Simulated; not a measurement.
## A series of single points on Al

System: Al (C2/m, 1 atom in the cell).
Method: DFT LDA, scalar-relativistic, plane waves, PAW, no spin polarisation.

The 5 runs differ only in the geometry, by a strain of the cell at fixed fractional positions. Against run 3, the strain is εxx = −0.93 η, εxy = 0.93 η and εyy = 0.93 η. The structure derives from a Materials Project entry.

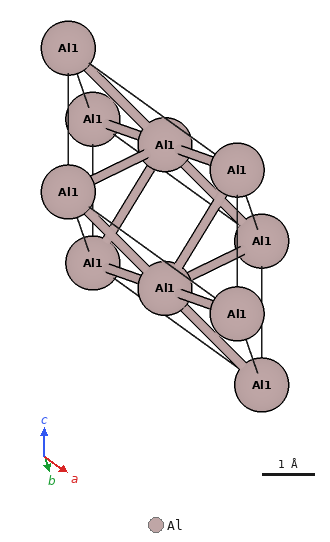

Figure 1. The structure of run 3 (ball-and-stick view of the cell 2 times as large as that of the calculation, set on its symmetry axes, seen at an oblique angle; atoms are numbered from 1 in the order of the input).

## Input of run 3
```yaml
crystal:
  lattice:
    - [-1.5945736486, 1.706193804, 1.5945736486]
    - [1.5945736486, -1.706193804, 1.5945736486]
    - [1.4829534932, 1.5945736486, -1.5945736486]
  atoms:
    - { symbol: Al, position: [0.0, 0.0, 0.0] }
basis:
  ecutwfc: 420
kpoints:
  mp_grid: { grid: [20, 20, 20] }
hamiltonian:
  xc: lda
scf:
  occupations: { method: gaussian, width: 0.15 }
output:
  forces: true
  stress: true
  eigenvalues: true
```

Command:
```bash
dft run input.yaml --threads 1 --pin off --max-ram 2048MiB --backend cpu --events-out ev --progress --plain --runs-dir out
```

Run 2 differs from it as follows:
```diff
-    - [-1.5945736486, 1.706193804, 1.5945736486]
-    - [1.5945736486, -1.706193804, 1.5945736486]
-    - [1.4829534932, 1.5945736486, -1.5945736486]
+    - [-1.6503837263, 1.706193804, 1.5945736486]
+    - [1.6503837263, -1.706193804, 1.5945736486]
+    - [1.4829534932, 1.5387635709, -1.5945736486]
```

## Results, with one run withheld

| run | strain parameter η (%) | free energy per atom, from the lowest run given (meV) | pressure (GPa) |
| --- | --- | --- | --- |
| 1 | −3.7542 | 62.93 | 2.07 |
| 2 | −1.8771 | ? | ? |
| 3 | 0.0000 | 23.17 | 0.51 |
| 4 | 1.8771 | 9.87 | 0.20 |
| 5 | 3.7542 | 0.00 | 0.16 |

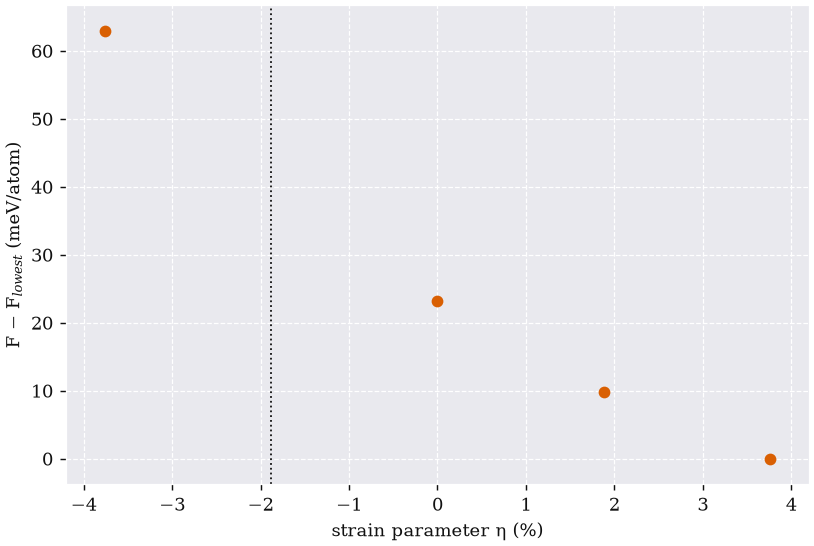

Figure 2. Free energy per atom of the runs given; the dotted line marks run 2.

Estimate the energy of run 2 from the others.

A quadratic polynomial in the coordinate, fitted to the 4 runs given, misses them by at most 0.21 meV per atom. With x = η − 0.4693, it reads F = 19.527 − 7.8237 x + 0.57929 x² (meV per atom). At run 2 it gives 41.07 meV per atom, and the run itself gives 41.09. The fit has no minimum inside this range.

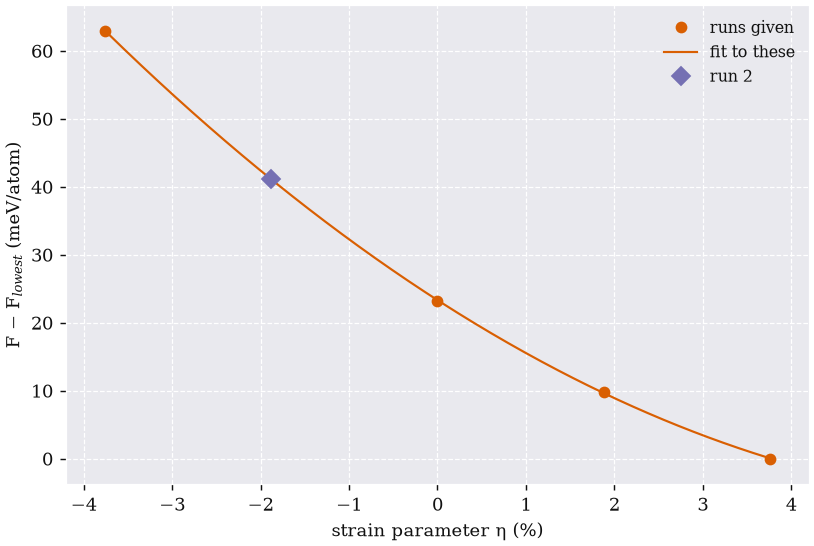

Figure 3. The fit and the withheld run.

## Output, shortened to warnings, some set-up lines, iterations and results (run 2)
```
Basis set: ecut = 420 eV, 321 PW (Γ)
Symmetry: 4 space group operations
k-points: 2112 of 8000
Initial density: superposition of atomic densities (neutral atoms: chi_scale 0, normalization atom), corrected by the library's trained network
[...]
SCF iter   1: F=—  HF=-512.757402 eV  |F-HF|=—  |Δ(HF+E_count)|=         —  Δρ=3.05e-3  dr2=1.48e-3  ethr=1.77e-3  ⟨swp⟩=4.8  Hψ=112596  notcnv=0
SCF iter   2: F=—  HF=-512.756899 eV  |F-HF|=—  |Δ(HF+E_count)|=   5.03e-4  Δρ=1.36e-3  dr2=2.82e-4  ethr=4.94e-5  ⟨swp⟩=1.0  Hψ=29568  notcnv=0
SCF iter   3: F=—  HF=-512.756789 eV  |F-HF|=—  |Δ(HF+E_count)|=   1.11e-4  Δρ=4.88e-5  dr2=2.48e-7  ethr=9.41e-6  ⟨swp⟩=2.0  Hψ=14756  notcnv=0
SCF iter   4: F=—  HF=-512.756789 eV  |F-HF|=—  |Δ(HF+E_count)|=   8.61e-8  Δρ=3.13e-6  dr2=1.28e-9  ethr=8.25e-9  ⟨swp⟩=1.1  Hψ=12169  notcnv=0
SCF iter   5: F=-512.756789 eV  HF=-512.756789 eV  |F-HF|=2.19e-11  |Δ(HF+E_count)|=  2.92e-10  Δρ=7.16e-7  dr2=2.50e-11  ethr=4.27e-11  ⟨swp⟩=2.0  Hψ=14639  notcnv=0
SCF iter   6: F=-512.756789 eV  HF=-512.756789 eV  |F-HF|=3.41e-13  |Δ(HF+E_count)|=  2.29e-11  Δρ=4.08e-8  dr2=9.10e-14  ethr=1.00e-12  ⟨swp⟩=2.2  Hψ=41928  notcnv=0
SCF 1 converged in 6 iterations: F = -512.756789 eV  dr2 = 9.10e-14
SCF converged after 6 iterations
Free energy (F): -512.756789 eV
Harris-Foulkes:  -512.756789 eV  (|F-HF|=3.41e-13)
Internal energy: -512.752130 eV  (E = F + TS)
E sigma→0 (E₀):  -512.754459 eV
Entropy (-TS):   -0.004659 eV (-4.659 meV/atom)
Fermi energy:    7.945654 eV
--- Per-component energies (eV) ---
  E_band       = 10.503205
  E_kinetic    = 23.145014
  E_local      = 9.444764  (includes V_loc(G=0)·N_el)
  E_nonlocal   = 11.244239
  E_hartree    = 0.089396
  E_xc         = -39.484920
  E_vxc        = -29.466054  (∫ρ·V_xc dr)
  E_paw        = -443.311686  (= ΣΔE_a)
  E_vpaw       = -4.043546  (= ΣTr[D̂ρ^β])
  E_aug_tail   = -0.000004  (compensation charges beyond the density's cutoff)
  E_ewald      = -73.934649
  E_core_change = 0.055717  (= ΣΔE_core)
  E_smearing   = -0.004659  (= −TS)
  E_closure    = -0.000000  (closes the sum)
  Σ components = -512.756789   (vs F -512.756789, Δ=0.00e0)
--- Forces (eV/Å), atoms counted from 1 ---
  atom   1  Al     0.00000000     0.00000000     0.00000000
  max |Σ_I F_I| component: 0.00e0 eV/Å
--- Stress (GPa, compression-positive) ---
        0.287693       4.732533      -0.000000
        4.732533       1.852642       0.000000
       -0.000000       0.000000       1.236620
  P = ⅓ Tr σ = 1.1257 GPa (11.257 kbar)
```

Run times: 5 timed runs behind this (LDA single point) needed 7.6 to 14 s of wall time each (median 13 s), on one thread of Intel Xeon Platinum 8259CL (Skylake/Cascade Lake). The hosts were shared, and the program was a development build.
